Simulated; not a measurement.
# BGeC (quartet): wB97M-V, HSE06, B2PLYP, PBE-QIDH, RPA-PBE over vertical spin and charge gaps and displaced geometries, cc-pVDZ

Aim: run BGeC (quartet) with these functionals over vertical spin and charge gaps and displaced geometries, and hold them against the top wave-function level at the same points.

Method: cc-pVDZ, all electrons in the functionals, frozen cores in the correlation of double hybrids and RPA; program: unnamed code, Gaussian basis.

To be run: wB97M-V, HSE06, B2PLYP, PBE-QIDH, RPA-PBE, at charge 0, quartet; charge 0, doublet; charge 0, sextet; charge 1, triplet; charge 1, quintet; displaced geometry v1; displaced geometry v2 (not every functional at every point).

26 further runs of the same task are left out: 15 that didn't finish, 11 set aside as unsound or not needed. Runs told in other sessions of the task aren't counted.

**1. The geometry**

The geometry is a PBE0/def2-TZVP stationary point (not a proven minimum). No spin-orbit coupling is included. The filled d shell of Ge may be among the frozen orbitals whatever the setting's name suggests.

3 atoms, charge 0, spin multiplicity 4.

Atoms are counted from 1 here; the program's logs count them from 0.

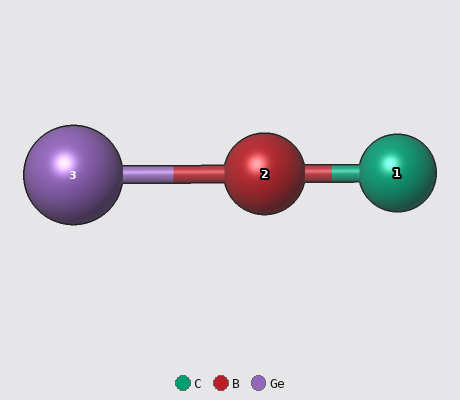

The structure; carbon teal, boron red, germanium purple; atoms are numbered from 1 in the order of the file.

As a file:

```
C     0.0000    0.0000   -1.6094
B     0.0000    0.0000   -0.2049
Ge    0.0000    0.0000    1.8143
```

No dispersion term is added; wB97M-V holds VV10 nonlocal correlation. HSE06 is the plane-wave form.

The geometry shown and the zero of energy belong to the point charge 0, quartet. The yardstick, UCCSD(T), and other wave-function levels (R restricted, U unrestricted, valence and pair active spaces) come from earlier runs.

**2. wB97M-V, charge 0, quartet**

Contents of in.yaml:

```yaml
crystal:
  periodic: [false, false, false]
  atoms:
    - {symbol: C, position_ang: [0.000000, 0.000000, -1.609400]}
    - {symbol: B, position_ang: [0.000000, 0.000000, -0.204900]}
    - {symbol: Ge, position_ang: [0.000000, 0.000000, 1.814300]}
basis:
  gaussian: {orbitals: cc-pVDZ}
magnetization: {spin_polarized: true, initial_magnetization: 3}
hamiltonian: {xc: {name: wB97M-V}}
output: {orbitals: {seedname: orbitals}}
```

Launch:

```
> dft run in.yaml --threads 1 --pin off --events-out ev --progress --plain --max-ram 2393MiB
```

Standard output, shortened:

```text
Functional definition: wB97M-V
  name "wB97M-V"
  cite "Mardirossian & Head-Gordon, J. Chem. Phys. 144, 214110 (2016) doi:10.1063/1.4952647"
  cite "Becke, J. Chem. Phys. 107, 8554 (1997) doi:10.1063/1.475007"
  cite "Vydrov & Van Voorhis, J. Chem. Phys. 133, 244103 (2010) doi:10.1063/1.3521275"
  # Of w^i u^j: cxij and so on, Table III.
[...]
  gx(w, u) = 1 - cx + cx01*u + cx10*w
  gss(w, u) = css00 + css04*u^4 + css10*w + css20*w^2 + css43*w^4*u^3
  gos(w, u) = cos00 + cos10*w + (cos20 + cos21*u)*w^2 + (cos60 + cos61*u)*w^6
[...]
      + integral(e_c_pw_mod_opposite_spin*gos(b97_w_opposite, b97_u_opposite)) + vv10(b, c)
595 factors; integrals over basis functions are off by at most 1.4e-3 eV
165 factors; integrals over basis functions are off by at most 6.1e-6 eV
[...]
mean field -58219.35061211 eV, -2139.5216725017 hartree, gradient 8.4e-6 eV, S^2 3.764190; 8 other end points of the search recorded, 0 dependent functions left out
reference -58219.35064188 eV, -2139.5216735960 hartree; 23, 20 occupied and 32, 35 virtual orbitals, 595 factors
Total energy: -58219.35064188 eV, -2139.5216735960 hartree
```

It took 55 s on 1 thread of Arm Neoverse V1, shared host.

From the report: ⟨S²⟩ of the determinant 3.764 (pure quartet: 3.75).

**3. wB97M-V, charge 0, doublet**

in.yaml, as its differences from that of step 2:

```diff
@@ -8,3 +8,3 @@
   gaussian: {orbitals: cc-pVDZ}
-magnetization: {spin_polarized: true, initial_magnetization: 3}
+magnetization: {spin_polarized: true, initial_magnetization: 1}
 hamiltonian: {xc: {name: wB97M-V}}
```

Same command.

Standard output, shortened:

```text
Functional definition: wB97M-V
  name "wB97M-V"
  cite "Mardirossian & Head-Gordon, J. Chem. Phys. 144, 214110 (2016) doi:10.1063/1.4952647"
  cite "Becke, J. Chem. Phys. 107, 8554 (1997) doi:10.1063/1.475007"
  cite "Vydrov & Van Voorhis, J. Chem. Phys. 133, 244103 (2010) doi:10.1063/1.3521275"
  # Of w^i u^j: cxij and so on, Table III.
[...]
  gx(w, u) = 1 - cx + cx01*u + cx10*w
  gss(w, u) = css00 + css04*u^4 + css10*w + css20*w^2 + css43*w^4*u^3
  gos(w, u) = cos00 + cos10*w + (cos20 + cos21*u)*w^2 + (cos60 + cos61*u)*w^6
[...]
      + integral(e_c_pw_mod_opposite_spin*gos(b97_w_opposite, b97_u_opposite)) + vv10(b, c)
595 factors; integrals over basis functions are off by at most 1.4e-3 eV
165 factors; integrals over basis functions are off by at most 6.1e-6 eV
[...]
mean field -58220.03030006 eV, -2139.5466505735 hartree, gradient 8.1e-6 eV, S^2 1.581931; 9 other end points of the search recorded, 0 dependent functions left out
reference -58220.03032969 eV, -2139.5466516621 hartree; 22, 21 occupied and 33, 34 virtual orbitals, 595 factors
Total energy: -58220.03032969 eV, -2139.5466516621 hartree
```

Wall time 71 s (1 thread of Arm Neoverse V1, shared host); peak memory 0.25 GiB.

From the report: ⟨S²⟩ of the determinant 1.582 (pure doublet: 0.75). The determinant of wB97M-V (⟨S²⟩ 1.58) is far from a pure spin state, so its energy mixes those of several spin states; that is harmless only where they are near-degenerate.

From charge 0, quartet: -15.7 kcal/mol.

**4. wB97M-V, charge 0, sextet**

in.yaml, as its differences from that of step 3:

```diff
@@ -8,3 +8,3 @@
   gaussian: {orbitals: cc-pVDZ}
-magnetization: {spin_polarized: true, initial_magnetization: 1}
+magnetization: {spin_polarized: true, initial_magnetization: 5}
 hamiltonian: {xc: {name: wB97M-V}}
```

Launched as before.

Standard output, shortened:

```text
Functional definition: wB97M-V
  name "wB97M-V"
  cite "Mardirossian & Head-Gordon, J. Chem. Phys. 144, 214110 (2016) doi:10.1063/1.4952647"
  cite "Becke, J. Chem. Phys. 107, 8554 (1997) doi:10.1063/1.475007"
  cite "Vydrov & Van Voorhis, J. Chem. Phys. 133, 244103 (2010) doi:10.1063/1.3521275"
  # Of w^i u^j: cxij and so on, Table III.
[...]
  gx(w, u) = 1 - cx + cx01*u + cx10*w
  gss(w, u) = css00 + css04*u^4 + css10*w + css20*w^2 + css43*w^4*u^3
  gos(w, u) = cos00 + cos10*w + (cos20 + cos21*u)*w^2 + (cos60 + cos61*u)*w^6
[...]
      + integral(e_c_pw_mod_opposite_spin*gos(b97_w_opposite, b97_u_opposite)) + vv10(b, c)
595 factors; integrals over basis functions are off by at most 1.4e-3 eV
165 factors; integrals over basis functions are off by at most 6.1e-6 eV
[...]
mean field -58217.86825506 eV, -2139.4671968850 hartree, gradient 1.5e-5 eV, S^2 8.754093; 3 other end points of the search recorded, 0 dependent functions left out
reference -58217.86828318 eV, -2139.4671979184 hartree; 24, 19 occupied and 31, 36 virtual orbitals, 595 factors
Total energy: -58217.86828318 eV, -2139.4671979184 hartree
```

Wall time 15 s (1 thread of Arm Neoverse V1, shared host).

From the report: ⟨S²⟩ of the determinant 8.754 (pure sextet: 8.75).

From charge 0, quartet: +34.2 kcal/mol.

**5. wB97M-V, charge 1, triplet**

in.yaml, as its differences from that of step 4:

```diff
@@ -8,3 +8,4 @@
   gaussian: {orbitals: cc-pVDZ}
-magnetization: {spin_polarized: true, initial_magnetization: 5}
+total_charge: 1
+magnetization: {spin_polarized: true, initial_magnetization: 2}
 hamiltonian: {xc: {name: wB97M-V}}
```

Same command.

Standard output, shortened:

```text
Functional definition: wB97M-V
  name "wB97M-V"
  cite "Mardirossian & Head-Gordon, J. Chem. Phys. 144, 214110 (2016) doi:10.1063/1.4952647"
  cite "Becke, J. Chem. Phys. 107, 8554 (1997) doi:10.1063/1.475007"
  cite "Vydrov & Van Voorhis, J. Chem. Phys. 133, 244103 (2010) doi:10.1063/1.3521275"
  # Of w^i u^j: cxij and so on, Table III.
[...]
  gx(w, u) = 1 - cx + cx01*u + cx10*w
  gss(w, u) = css00 + css04*u^4 + css10*w + css20*w^2 + css43*w^4*u^3
  gos(w, u) = cos00 + cos10*w + (cos20 + cos21*u)*w^2 + (cos60 + cos61*u)*w^6
[...]
      + integral(e_c_pw_mod_opposite_spin*gos(b97_w_opposite, b97_u_opposite)) + vv10(b, c)
595 factors; integrals over basis functions are off by at most 1.4e-3 eV
165 factors; integrals over basis functions are off by at most 6.1e-6 eV
[...]
mean field -58211.66827566 eV, -2139.2393518447 hartree, gradient 3.8e-5 eV, S^2 2.284469; 4 other end points of the search recorded, 0 dependent functions left out
reference -58211.66830725 eV, -2139.2393530057 hartree; 22, 20 occupied and 33, 35 virtual orbitals, 595 factors
Total energy: -58211.66830725 eV, -2139.2393530057 hartree
```

Run time: 16 s. Hardware: 1 thread of Arm Neoverse V1, shared host.

From the report: ⟨S²⟩ of the determinant 2.284 (pure triplet: 2.00).

From charge 0, quartet: +177.2 kcal/mol.

**6. wB97M-V, charge 1, quintet**

in.yaml, as its differences from that of step 5:

```diff
@@ -9,4 +9,4 @@
 total_charge: 1
-magnetization: {spin_polarized: true, initial_magnetization: 2}
+magnetization: {spin_polarized: true, initial_magnetization: 4}
 hamiltonian: {xc: {name: wB97M-V}}
-output: {orbitals: {seedname: orbitals}}
+output: {forces: true, orbitals: {seedname: orbitals}}
```

Same command.

Standard output, shortened:

```text
Functional definition: wB97M-V
  name "wB97M-V"
  cite "Mardirossian & Head-Gordon, J. Chem. Phys. 144, 214110 (2016) doi:10.1063/1.4952647"
  cite "Becke, J. Chem. Phys. 107, 8554 (1997) doi:10.1063/1.475007"
  cite "Vydrov & Van Voorhis, J. Chem. Phys. 133, 244103 (2010) doi:10.1063/1.3521275"
  # Of w^i u^j: cxij and so on, Table III.
[...]
  gx(w, u) = 1 - cx + cx01*u + cx10*w
  gss(w, u) = css00 + css04*u^4 + css10*w + css20*w^2 + css43*w^4*u^3
  gos(w, u) = cos00 + cos10*w + (cos20 + cos21*u)*w^2 + (cos60 + cos61*u)*w^6
[...]
      + integral(e_c_pw_mod_opposite_spin*gos(b97_w_opposite, b97_u_opposite)) + vv10(b, c)
595 factors; integrals over basis functions are off by at most 1.4e-3 eV
165 factors; integrals over basis functions are off by at most 6.1e-6 eV
[...]
mean field -58210.55536164 eV, -2139.1984530087 hartree, gradient 2.3e-5 eV, S^2 6.003050; 2 other end points of the search recorded, 0 dependent functions left out
[...]
reference -58210.55539159 eV, -2139.1984541093 hartree; 23, 19 occupied and 32, 36 virtual orbitals, 595 factors
Total energy: -58210.55539159 eV, -2139.1984541093 hartree
Atom 0 at     0.000000     0.000000    -1.609400 Å, force    -0.000000     0.000000    -3.689349 eV/Å
Atom 1 at     0.000000     0.000000    -0.204900 Å, force     0.000000     0.000000     1.982141 eV/Å
Atom 2 at     0.000000     0.000000     1.814300 Å, force    -0.000000    -0.000000     1.707208 eV/Å
Dipole moment:    -0.000000    -0.000000    -0.827988 e Å
```

Wall time 17 s (1 thread of Arm Neoverse V1, shared host).

From the report: ⟨S²⟩ of the determinant 6.003 (pure quintet: 6.00).

From charge 0, quartet: +202.8 kcal/mol.

**7. wB97M-V, displaced geometry v2**

Contents of in.yaml:

```yaml
crystal:
  periodic: [false, false, false]
  atoms:
    - {symbol: C, position_ang: [0.084376, 0.005225, -1.614402]}
    - {symbol: B, position_ang: [-0.080498, 0.013599, -0.198309]}
    - {symbol: Ge, position_ang: [-0.003878, -0.018825, 1.812711]}
basis:
  gaussian: {orbitals: cc-pVDZ}
magnetization: {spin_polarized: true, initial_magnetization: 3}
hamiltonian: {xc: {name: wB97M-V}}
output: {forces: true, orbitals: {seedname: orbitals}}
```

Launched as before.

Standard output, shortened:

```text
Functional definition: wB97M-V
  name "wB97M-V"
  cite "Mardirossian & Head-Gordon, J. Chem. Phys. 144, 214110 (2016) doi:10.1063/1.4952647"
  cite "Becke, J. Chem. Phys. 107, 8554 (1997) doi:10.1063/1.475007"
  cite "Vydrov & Van Voorhis, J. Chem. Phys. 133, 244103 (2010) doi:10.1063/1.3521275"
  # Of w^i u^j: cxij and so on, Table III.
[...]
  gx(w, u) = 1 - cx + cx01*u + cx10*w
  gss(w, u) = css00 + css04*u^4 + css10*w + css20*w^2 + css43*w^4*u^3
  gos(w, u) = cos00 + cos10*w + (cos20 + cos21*u)*w^2 + (cos60 + cos61*u)*w^6
[...]
      + integral(e_c_pw_mod_opposite_spin*gos(b97_w_opposite, b97_u_opposite)) + vv10(b, c)
595 factors; integrals over basis functions are off by at most 1.3e-3 eV
164 factors; integrals over basis functions are off by at most 6.2e-6 eV
[...]
mean field -58219.39973105 eV, -2139.5234775897 hartree, gradient 4.9e-9 eV, S^2 3.764958; 7 other end points of the search recorded, 0 dependent functions left out
[...]
reference -58219.39976078 eV, -2139.5234786822 hartree; 23, 20 occupied and 32, 35 virtual orbitals, 595 factors
Total energy: -58219.39976078 eV, -2139.5234786822 hartree
Atom 0 at     0.084376     0.005225    -1.614402 Å, force     0.190970    -0.010696    -1.547045 eV/Å
Atom 1 at    -0.080498     0.013599    -0.198309 Å, force    -0.240191     0.029381     0.455704 eV/Å
Atom 2 at    -0.003878    -0.018825     1.812711 Å, force     0.049220    -0.018685     1.091340 eV/Å
Dipole moment:    -0.114291     0.010497     0.542734 e Å
```

Wall time 82 s (1 thread of Arm Neoverse V1, shared host).

From the report: ⟨S²⟩ of the determinant 3.765 (pure quartet: 3.75).

From charge 0, quartet: -1.1 kcal/mol.

**8. HSE06, charge 0, quartet**

Contents of in.yaml:

```yaml
crystal:
  periodic: [false, false, false]
  atoms:
    - {symbol: C, position_ang: [0.000000, 0.000000, -1.609400]}
    - {symbol: B, position_ang: [0.000000, 0.000000, -0.204900]}
    - {symbol: Ge, position_ang: [0.000000, 0.000000, 1.814300]}
basis:
  gaussian: {orbitals: cc-pVDZ}
magnetization: {spin_polarized: true, initial_magnetization: 3}
hamiltonian: {xc: {name: HSE06}}
```

Same command.

Standard output, shortened:

```text
Functional definition: HSE06
  name "HSE06"
  cite "Heyd, Scuseria & Ernzerhof, J. Chem. Phys. 118, 8207 (2003) doi:10.1063/1.1564060"
  cite "Krukau, Vydrov, Izmaylov & Scuseria, J. Chem. Phys. 125, 224106 (2006) doi:10.1063/1.2404663"
  cite "Heyd & Scuseria, J. Chem. Phys. 120, 7274 (2004) doi:10.1063/1.1668634"
  cite "Ernzerhof & Perdew, J. Chem. Phys. 109, 3313 (1998) doi:10.1063/1.476928"
  cite "Perdew, Burke & Ernzerhof, Phys. Rev. Lett. 77, 3865 (1996) doi:10.1103/PhysRevLett.77.3865"
  parent pbe
[...]
  # The whole range is PBE's own exchange, as in plane waves. The composition of these papers is wPBEh.
[...]
595 factors; integrals over basis functions are off by at most 1.4e-3 eV
45 factors; integrals over basis functions are off by at most 2.0e-6 eV
[...]
mean field -58213.66831895 eV, -2139.3128520796 hartree, gradient 1.6e-5 eV, S^2 3.851977; 8 other end points of the search recorded, 0 dependent functions left out
reference -58213.66834547 eV, -2139.3128530545 hartree; 23, 20 occupied and 32, 35 virtual orbitals, 595 factors
Total energy: -58213.66834547 eV, -2139.3128530545 hartree
```

Run time: 13 s. Hardware: 1 thread of Arm Neoverse V1, shared host.

From the report: ⟨S²⟩ of the determinant 3.852 (pure quartet: 3.75).

**9. HSE06, displaced geometry v2**

Contents of in.yaml:

```yaml
crystal:
  periodic: [false, false, false]
  atoms:
    - {symbol: C, position_ang: [0.084376, 0.005225, -1.614402]}
    - {symbol: B, position_ang: [-0.080498, 0.013599, -0.198309]}
    - {symbol: Ge, position_ang: [-0.003878, -0.018825, 1.812711]}
basis:
  gaussian: {orbitals: cc-pVDZ}
magnetization: {spin_polarized: true, initial_magnetization: 3}
hamiltonian: {xc: {name: HSE06}}
```

Same command.

Standard output, shortened:

```text
Functional definition: HSE06
  name "HSE06"
  cite "Heyd, Scuseria & Ernzerhof, J. Chem. Phys. 118, 8207 (2003) doi:10.1063/1.1564060"
  cite "Krukau, Vydrov, Izmaylov & Scuseria, J. Chem. Phys. 125, 224106 (2006) doi:10.1063/1.2404663"
  cite "Heyd & Scuseria, J. Chem. Phys. 120, 7274 (2004) doi:10.1063/1.1668634"
  cite "Ernzerhof & Perdew, J. Chem. Phys. 109, 3313 (1998) doi:10.1063/1.476928"
  cite "Perdew, Burke & Ernzerhof, Phys. Rev. Lett. 77, 3865 (1996) doi:10.1103/PhysRevLett.77.3865"
  parent pbe
[...]
  # The whole range is PBE's own exchange, as in plane waves. The composition of these papers is wPBEh.
[...]
595 factors; integrals over basis functions are off by at most 1.3e-3 eV
47 factors; integrals over basis functions are off by at most 1.9e-6 eV
[...]
mean field -58213.66877618 eV, -2139.3128688829 hartree, gradient 5.6e-6 eV, S^2 3.866382; 9 other end points of the search recorded, 0 dependent functions left out
reference -58213.66880323 eV, -2139.3128698767 hartree; 23, 20 occupied and 32, 35 virtual orbitals, 595 factors
Total energy: -58213.66880323 eV, -2139.3128698767 hartree
```

Wall time 24 s (1 thread of Arm Neoverse V1, shared host).

From the report: ⟨S²⟩ of the determinant 3.866 (pure quartet: 3.75).

From charge 0, quartet: 0.0 kcal/mol.

**10. B2PLYP, charge 0, quartet**

Contents of in.yaml:

```yaml
crystal:
  periodic: [false, false, false]
  atoms:
    - {symbol: C, position_ang: [0.000000, 0.000000, -1.609400]}
    - {symbol: B, position_ang: [0.000000, 0.000000, -0.204900]}
    - {symbol: Ge, position_ang: [0.000000, 0.000000, 1.814300]}
basis:
  gaussian: {orbitals: cc-pVDZ}
magnetization: {spin_polarized: true, initial_magnetization: 3}
hamiltonian: {xc: {name: B2PLYP}}
correlation: {electrons: outside_noble_gas}
```

Launched as before.

Standard output, shortened:

```text
Functional definition: B2PLYP
  name "B2PLYP"
  cite "Grimme, J. Chem. Phys. 124, 034108 (2006) doi:10.1063/1.2148954"
  cite "Becke, Phys. Rev. A 38, 3098 (1988) doi:10.1103/PhysRevA.38.3098"
  cite "Lee, Yang & Parr, Phys. Rev. B 37, 785 (1988) doi:10.1103/PhysRevB.37.785"
[...]
595 factors; integrals over basis functions are off by at most 1.4e-3 eV
[...]
mean field -58208.00709146 eV, -2139.1048058068 hartree, gradient 1.9e-6 eV, S^2 3.953088; 8 other end points of the search recorded, 0 dependent functions left out
16 core orbitals not correlated: weight in the atoms' cores, before any rotation towards them, 0.999 or more for the frozen orbitals, at most 0.000 for the correlated occupied ones
reference -58208.00720825 eV, -2139.1048100989 hartree; 7, 4 occupied and 32, 35 virtual orbitals, 595 factors
second order -6.89150828 eV of doubles, -0.00000000 eV of singles
Total energy: -58209.86791549 eV, -2139.1731898286 hartree
```

Wall time 18 s (1 thread of Arm Neoverse V1, shared host).

From the report: ⟨S²⟩ of the determinant 3.953 (pure quartet: 3.75).

**11. B2PLYP, charge 0, doublet**

in.yaml, as its differences from that of step 10:

```diff
@@ -8,3 +8,3 @@
   gaussian: {orbitals: cc-pVDZ}
-magnetization: {spin_polarized: true, initial_magnetization: 3}
+magnetization: {spin_polarized: true, initial_magnetization: 1}
 hamiltonian: {xc: {name: B2PLYP}}
```

The command is unchanged.

Standard output, shortened:

```text
Functional definition: B2PLYP
  name "B2PLYP"
  cite "Grimme, J. Chem. Phys. 124, 034108 (2006) doi:10.1063/1.2148954"
  cite "Becke, Phys. Rev. A 38, 3098 (1988) doi:10.1103/PhysRevA.38.3098"
  cite "Lee, Yang & Parr, Phys. Rev. B 37, 785 (1988) doi:10.1103/PhysRevB.37.785"
[...]
595 factors; integrals over basis functions are off by at most 1.4e-3 eV
[...]
mean field -58208.62764799 eV, -2139.1276108387 hartree, gradient 1.9e-6 eV, S^2 1.826297; 11 other end points of the search recorded, 0 dependent functions left out
16 core orbitals not correlated: weight in the atoms' cores, before any rotation towards them, 0.999 or more for the frozen orbitals, at most 0.000 for the correlated occupied ones
reference -58208.62776147 eV, -2139.1276150089 hartree; 6, 5 occupied and 33, 34 virtual orbitals, 595 factors
second order -7.63685955 eV of doubles, -0.00000000 eV of singles
Total energy: -58210.68971354 eV, -2139.2033903501 hartree
```

Wall time 25 s (1 thread of Arm Neoverse V1, shared host).

From the report: ⟨S²⟩ of the determinant 1.826 (pure doublet: 0.75). The determinant of B2PLYP (⟨S²⟩ 1.83) is far from a pure spin state, so its energy mixes those of several spin states; that is harmless only where they are near-degenerate.

From charge 0, quartet: -19.0 kcal/mol.

**12. B2PLYP, charge 0, sextet**

in.yaml, as its differences from that of step 11:

```diff
@@ -8,3 +8,3 @@
   gaussian: {orbitals: cc-pVDZ}
-magnetization: {spin_polarized: true, initial_magnetization: 1}
+magnetization: {spin_polarized: true, initial_magnetization: 5}
 hamiltonian: {xc: {name: B2PLYP}}
```

Launched as before.

Standard output, shortened:

```text
Functional definition: B2PLYP
  name "B2PLYP"
  cite "Grimme, J. Chem. Phys. 124, 034108 (2006) doi:10.1063/1.2148954"
  cite "Becke, Phys. Rev. A 38, 3098 (1988) doi:10.1103/PhysRevA.38.3098"
  cite "Lee, Yang & Parr, Phys. Rev. B 37, 785 (1988) doi:10.1103/PhysRevB.37.785"
[...]
595 factors; integrals over basis functions are off by at most 1.4e-3 eV
[...]
mean field -58206.67684315 eV, -2139.0559200832 hartree, gradient 3.0e-6 eV, S^2 8.757089; 4 other end points of the search recorded, 0 dependent functions left out
16 core orbitals not correlated: weight in the atoms' cores, before any rotation towards them, 0.999 or more for the frozen orbitals, at most 0.000 for the correlated occupied ones
reference -58206.67696222 eV, -2139.0559244589 hartree; 8, 3 occupied and 31, 36 virtual orbitals, 595 factors
second order -6.21820820 eV of doubles, -0.00000000 eV of singles
Total energy: -58208.35587844 eV, -2139.1176234918 hartree
```

Wall time 4.7 s (1 thread of Arm Neoverse V1, shared host).

From the report: ⟨S²⟩ of the determinant 8.757 (pure sextet: 8.75).

From charge 0, quartet: +34.9 kcal/mol.

**13. B2PLYP, charge 1, triplet**

in.yaml, as its differences from that of step 12:

```diff
@@ -8,3 +8,4 @@
   gaussian: {orbitals: cc-pVDZ}
-magnetization: {spin_polarized: true, initial_magnetization: 5}
+total_charge: 1
+magnetization: {spin_polarized: true, initial_magnetization: 2}
 hamiltonian: {xc: {name: B2PLYP}}
```

Same command.

Standard output, shortened:

```text
Functional definition: B2PLYP
  name "B2PLYP"
  cite "Grimme, J. Chem. Phys. 124, 034108 (2006) doi:10.1063/1.2148954"
  cite "Becke, Phys. Rev. A 38, 3098 (1988) doi:10.1103/PhysRevA.38.3098"
  cite "Lee, Yang & Parr, Phys. Rev. B 37, 785 (1988) doi:10.1103/PhysRevB.37.785"
[...]
595 factors; integrals over basis functions are off by at most 1.4e-3 eV
[...]
mean field -58200.52509747 eV, -2138.8298475992 hartree, gradient 5.3e-6 eV, S^2 2.442655; 2 other end points of the search recorded, 0 dependent functions left out
16 core orbitals not correlated: weight in the atoms' cores, before any rotation towards them, 0.999 or more for the frozen orbitals, at most 0.000 for the correlated occupied ones
reference -58200.52522156 eV, -2138.8298521594 hartree; 6, 4 occupied and 33, 35 virtual orbitals, 595 factors
second order -6.27918213 eV of doubles, -0.00000000 eV of singles
Total energy: -58202.22060073 eV, -2138.8921561949 hartree
```

Run time: 6.5 s. Hardware: 1 thread of Arm Neoverse V1, shared host.

From the report: ⟨S²⟩ of the determinant 2.443 (pure triplet: 2.00).

From charge 0, quartet: +176.4 kcal/mol.

[end of part 1 of 2]
